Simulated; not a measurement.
# B₂H₂ (singlet): the correlation ladder at distance B1–B2 = 2.817 Å, cc-pVTZ

How much of the correlation energy of B₂H₂ (singlet) does each wave-function method recover here?

Program: an electronic-structure code, Gaussian basis. Level of theory: cc-pVTZ, core rule «outside noble gas», up to 2 orbitals frozen. These are calculated values, not measurements.

The runs, in order: UHF; CCSD(T) on RHF; CCSD(T) on UHF; BCCD(T) on RHF; CCSDT(Q) on RHF; CCSDT(Q) on UHF; CASSCF and NEVPT2, 2 electrons in 2 orbitals; CASSCF and MRCISD+Q, 8 electrons in 10 orbitals; CASSCF and NEVPT2, 8 electrons in 10 orbitals.

## Step 1: The geometry

The geometry derives from a PBE0/def2-TZVP stationary point (not a proven minimum). One bond is set to the value named and the two fragments are kept rigid.

4 atoms, charge 0, spin multiplicity 1.

Atoms are counted from 1 here; the program's logs count them from 0.

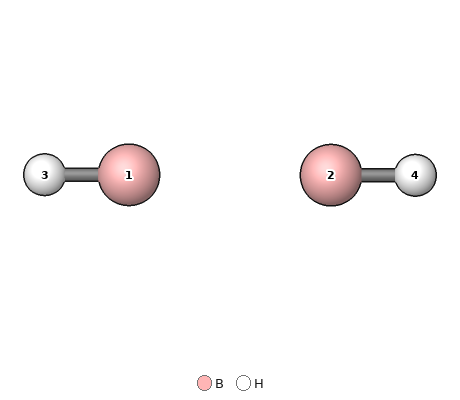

The structure; boron pink, hydrogen white; atoms are numbered from 1 in the order of the file.

Coordinates:

```mol
B2H2
  3D, bonds by distance, orders not assigned

  4  2  0  0  0  0  0  0  0  0999 V2000
    0.0000    0.0000    1.4085 B   0  0
    0.0000    0.0000   -1.4085 B   0  0
    0.0000    0.0000    2.5842 H   0  0
    0.0000    0.0000   -2.5842 H   0  0
  1  3  8  0
  2  4  8  0
M  END
```

In the tables R marks a restricted determinant and U an unrestricted one; 'pair' is the active space of 2 electrons in 2 orbitals; 'valence' is the active space of 8 electrons in 10 orbitals; energies count from the table's Hartree-Fock row.

## Step 2: UHF

Input file in.yaml:

```yaml
crystal:
  periodic: [false, false, false]
  atoms:
    - {symbol: B, position_ang: [0.000000, 0.000000, 1.408500]}
    - {symbol: B, position_ang: [0.000000, 0.000000, -1.408500]}
    - {symbol: H, position_ang: [0.000000, 0.000000, 2.584234]}
    - {symbol: H, position_ang: [0.000000, 0.000000, -2.584234]}
basis:
  gaussian: {orbitals: cc-pVTZ}
magnetization: {spin_polarized: true, initial_magnetization: 0}
hamiltonian: {xc: hf}
output: {orbitals: {seedname: orbitals}}
```

Run with:

```console
$ dft run in.yaml --threads 1 --pin off --events-out ev --progress --plain --max-ram 2816MiB --backend cpu
```

What it wrote:

```text
Functional definition: HF
  name "HF"
  cite "Fock, Z. Phys. 61, 126 (1930) doi:10.1007/BF01340294"
  parent pbe
  exchange = exact_x
  correlation = 0
626 factors; their error is unknown
mean field evaluation 1: about -1365.5985 eV, gradient 7.4e0 eV
mean field evaluation 2: about -1366.1675 eV, gradient 2.3e0 eV
mean field evaluation 4: about -1366.2481 eV, gradient 1.1e-1 eV
mean field evaluation 8: about -1366.2521 eV, gradient 3.7e-5 eV
mean field evaluation 16: about -1366.4622 eV, gradient 1.4e0 eV
mean field evaluation 32: about -1367.0295 eV, gradient 1.1e0 eV
mean field evaluation 64: about -1367.3634 eV, gradient 4.8e-1 eV
mean field evaluation 96: about -1367.1807 eV, gradient 6.9e-5 eV
mean field evaluation 128: about -1367.0902 eV, gradient 3.9e0 eV
mean field -1367.48810551 eV, -50.2542609606 hartree, gradient 3.9e-6 eV, S^2 1.330910; 9 other end points of the search recorded, 0 dependent functions left out
reference -1367.48810551 eV, -50.2542609606 hartree; 6, 6 occupied and 82, 82 virtual orbitals, 626 factors
Total energy: -1367.48810551 eV, -50.2542609606 hartree
```

Wall time 1.8 s (1 thread of AMD EPYC 7R13, shared host); peak memory 0.33 GiB.

From the report: ⟨S²⟩ of the determinant 1.331 (pure singlet: 0.00). The determinant of HF (⟨S²⟩ 1.33) is far from a pure spin state, so its energy mixes those of several spin states; that is harmless only where they are near-degenerate.

The unrestricted solution breaks the spin symmetry, so the restricted determinant is unstable here.

## Step 3: CCSD(T) on RHF

Changes to in.yaml since step 2:

```diff
@@ -9,4 +9,4 @@
   gaussian: {orbitals: cc-pVTZ}
-magnetization: {spin_polarized: true, initial_magnetization: 0}
-hamiltonian: {xc: hf}
-output: {orbitals: {seedname: orbitals}}
+magnetization: {spin_polarized: false}
+correlation: {method: ccsd_t, electrons: outside_noble_gas}
+output: {forces: true}
```

Launched as before.

What it wrote, cut to the lines that bear on the results:

```text
Functional definition: HF
  name "HF"
  cite "Fock, Z. Phys. 61, 126 (1930) doi:10.1007/BF01340294"
  parent pbe
[...]
502 factors; integrals over basis functions are off by at most 1.3e-3 eV
[...]
mean field -1366.25209521 eV, -50.2088384200 hartree, gradient 1.4e-6 eV, S^2 0.000000; 1 other end points of the search recorded, 0 dependent functions left out; unrestricted orbitals would lower it
determinant -1366.25209521 eV, -50.2088384200 hartree, with singles and doubles -1372.20159833 eV, -50.4274786270 hartree
determinant -1363.18106582 eV, -50.0959801716 hartree, with singles and doubles -1370.94705999 eV, -50.3813751935 hartree
[...]
unrestricted determinant -1367.48811099 eV, -50.2542611621 hartree, S^2 1.3309
2 core orbitals not correlated: weight in the atoms' cores, before any rotation towards them, 1.000 or more for the frozen orbitals, at most 0.000 for the correlated occupied ones
reference -1366.25209521 eV, -50.2088384200 hartree; 4, 4 occupied and 82, 82 virtual orbitals, 502 factors
second order -4.29621426 eV of doubles, -0.00000000 eV of singles
cycle   1  -5.74688169 eV  change   -2.6e-1 eV  update   3.4e-2
[...]
cycle  18  -5.80167063 eV  change    9.0e-7 eV  update   1.2e-6
perturbative correction -0.17566500 eV, -0.0064555695 hartree
[...]
Total energy: -1372.22943083 eV, -50.4285014526 hartree
Atom 0 at     0.000000     0.000000     1.408500 Å, force     0.000000    -0.000000    -0.179049 eV/Å
Atom 1 at     0.000000     0.000000    -1.408500 Å, force    -0.000000     0.000000     0.179049 eV/Å
Atom 2 at     0.000000     0.000000     2.584234 Å, force    -0.000000     0.000000     1.648127 eV/Å
Atom 3 at     0.000000     0.000000    -2.584234 Å, force     0.000000    -0.000000    -1.648127 eV/Å
Dipole moment:     0.000000    -0.000000     0.000000 e Å
```

Run time: 7.5 s. Hardware: 1 thread of AMD EPYC 7R13, shared host; peak memory 0.38 GiB.

From the report: correlation -5.9773 eV; T1 0.009; largest double amplitude 0.13.

## Step 4: CCSD(T) on UHF

Changes to in.yaml since step 3:

```diff
@@ -9,3 +9,3 @@
   gaussian: {orbitals: cc-pVTZ}
-magnetization: {spin_polarized: false}
+magnetization: {spin_polarized: true, initial_magnetization: 0}
 correlation: {method: ccsd_t, electrons: outside_noble_gas}
```

Run with:

```console
$ dft run in.yaml --threads 2 --pin off --events-out ev --progress --plain --max-ram 16896MiB --backend cuda --devices 0, --max-vram 18GiB
```

What it wrote, cut to the lines that bear on the results:

```text
Functional definition: HF
  name "HF"
  cite "Fock, Z. Phys. 61, 126 (1930) doi:10.1007/BF01340294"
  parent pbe
[...]
502 factors; integrals over basis functions are off by at most 1.3e-3 eV
[...]
mean field -1367.48811099 eV, -50.2542611621 hartree, gradient 2.0e-6 eV, S^2 1.330911; 17 other end points of the search recorded, 0 dependent functions left out
determinant -1367.48811099 eV, -50.2542611621 hartree, with singles and doubles -1372.05613176 eV, -50.4221328291 hartree
determinant -1367.24699892 eV, -50.2454004571 hartree, with singles and doubles -1371.20693989 eV, -50.3909256035 hartree
determinant -1367.18068934 eV, -50.2429636249 hartree, with singles and doubles -1371.15551009 eV, -50.3890355931 hartree
determinant -1367.09374833 eV, -50.2397686017 hartree, with singles and doubles -1371.88909993 eV, -50.4159945226 hartree
[...]
2 core orbitals not correlated: weight in the atoms' cores, before any rotation towards them, 1.000 or more for the frozen orbitals, at most 0.000 for the correlated occupied ones
reference -1367.48811099 eV, -50.2542611621 hartree; 4, 4 occupied and 82, 82 virtual orbitals, 502 factors
second order -3.27889830 eV of doubles, -0.00000000 eV of singles
cycle   1  -4.55470728 eV  change   -1.1e-6 eV  update   6.3e-6
[...]
cycle  16  -4.55472319 eV  change   -1.2e-8 eV  update   1.2e-7
perturbative correction -0.13927852 eV, -0.0051183913 hartree
[...]
Total energy: -1372.18211270 eV, -50.4267625432 hartree
Atom 0 at     0.000000     0.000000     1.408500 Å, force     0.000000     0.000000    -0.294549 eV/Å
Atom 1 at     0.000000     0.000000    -1.408500 Å, force    -0.000000    -0.000000     0.294549 eV/Å
Atom 2 at     0.000000     0.000000     2.584234 Å, force    -0.000000    -0.000000     1.567434 eV/Å
Atom 3 at     0.000000     0.000000    -2.584234 Å, force    -0.000000     0.000000    -1.567434 eV/Å
Dipole moment:    -0.000000     0.000000    -0.000000 e Å
```

It took 18 s on 1 × H100 (card shared with other runs) with 2 threads of AMD EPYC 7R13, shared host; peak host memory 0.91 GiB.

From the report: ⟨S²⟩ of the determinant 1.331 (pure singlet: 0.00); correlation -4.6940 eV; T1 0.104; largest double amplitude 0.10. The determinant of CCSD(T) (⟨S²⟩ 1.33) is far from a pure spin state, so its energy mixes those of several spin states; high orders of coupled cluster remove much of that, low ones don't.

## Step 5: BCCD(T) on RHF

Changes to in.yaml since step 4:

```diff
@@ -9,4 +9,3 @@
   gaussian: {orbitals: cc-pVTZ}
-magnetization: {spin_polarized: true, initial_magnetization: 0}
-correlation: {method: ccsd_t, electrons: outside_noble_gas}
-output: {forces: true}
+magnetization: {spin_polarized: false}
+correlation: {method: bccd_t, electrons: outside_noble_gas}
```

Run with:

```console
$ dft run in.yaml --threads 1 --pin off --events-out ev --progress --plain --max-ram 2816MiB --backend cpu
```

What it wrote, cut to the lines that bear on the results:

```text
Functional definition: HF
  name "HF"
  cite "Fock, Z. Phys. 61, 126 (1930) doi:10.1007/BF01340294"
  parent pbe
[...]
502 factors; integrals over basis functions are off by at most 1.3e-3 eV
[...]
mean field -1366.25209521 eV, -50.2088384200 hartree, gradient 1.4e-6 eV, S^2 0.000000; 1 other end points of the search recorded, 0 dependent functions left out; unrestricted orbitals would lower it
determinant -1366.25209521 eV, -50.2088384200 hartree, with singles and doubles -1372.20159833 eV, -50.4274786270 hartree
determinant -1363.18106582 eV, -50.0959801716 hartree, with singles and doubles -1370.94705999 eV, -50.3813751935 hartree
[...]
unrestricted determinant -1367.48811099 eV, -50.2542611621 hartree, S^2 1.3309
2 core orbitals not correlated: weight in the atoms' cores, before any rotation towards them, 1.000 or more for the frozen orbitals, at most 0.000 for the correlated occupied ones
reference -1366.25209521 eV, -50.2088384200 hartree; 4, 4 occupied and 82, 82 virtual orbitals, 502 factors
second order -4.29621426 eV of doubles, -0.00000000 eV of singles
cycle   1  -5.74547662 eV  change   -2.5e-1 eV  update   3.4e-2
[...]
cycle  14  -5.79900644 eV  change    6.7e-7 eV  update   6.6e-6
perturbative correction -0.17713946 eV, -0.0065097553 hartree
Total energy: -1372.22824111 eV, -50.4284577312 hartree
```

It took 3.3 s on 1 thread of AMD EPYC 7R13, shared host; peak memory 0.33 GiB.

From the report: correlation -5.9761 eV; largest double amplitude 0.13.

## Step 6: CCSDT(Q) on RHF

Changes to in.yaml since step 5:

```diff
@@ -10,2 +10,2 @@
 magnetization: {spin_polarized: false}
-correlation: {method: bccd_t, electrons: outside_noble_gas}
+correlation: {method: ccsdt_q, electrons: outside_noble_gas}
```

Run with:

```console
$ dft run in.yaml --threads 2 --pin off --events-out ev --progress --plain --max-ram 16896MiB --backend cuda --devices 0, --max-vram 18GiB
```

What it wrote, cut to the lines that bear on the results:

```text
Functional definition: HF
  name "HF"
  cite "Fock, Z. Phys. 61, 126 (1930) doi:10.1007/BF01340294"
  parent pbe
[...]
1050 factors; integrals over basis functions are off by at most 2.0e-7 eV
[...]
mean field -1366.25209462 eV, -50.2088383982 hartree, gradient 1.3e-6 eV, S^2 0.000000; 1 other end points of the search recorded, 0 dependent functions left out; unrestricted orbitals would lower it
determinant -1366.25209462 eV, -50.2088383982 hartree, with singles and doubles -1372.20162939 eV, -50.4274797683 hartree
determinant -1363.18103937 eV, -50.0959791996 hartree, with singles and doubles -1370.94708923 eV, -50.3813762677 hartree
[...]
unrestricted determinant -1367.48811393 eV, -50.2542612703 hartree, S^2 1.3309
2 core orbitals not correlated: weight in the atoms' cores, before any rotation towards them, 1.000 or more for the frozen orbitals, at most 0.000 for the correlated occupied ones
reference -1366.25209462 eV, -50.2088383982 hartree; 4, 4 occupied and 82, 82 virtual orbitals, 1050 factors
second order -4.29624783 eV of doubles, -0.00000000 eV of singles
cycle   1  -5.14700512 eV  change   -8.5e-1 eV  update   9.9e-2
[...]
cycle  26  -6.03455563 eV  change   -2.7e-7 eV  update   5.1e-7
perturbative correction -0.00689025 eV, -0.0002532119 hartree
Total energy: -1372.29354049 eV, -50.4308574391 hartree
```

It took 6 s on 1 × H100 (card shared with other runs) with 2 threads of AMD EPYC 7R13, shared host; peak host memory 0.85 GiB.

From the report: correlation -6.0414 eV; T1 0.009; largest double amplitude 0.22.

(Part 1 of 2 ends here.)
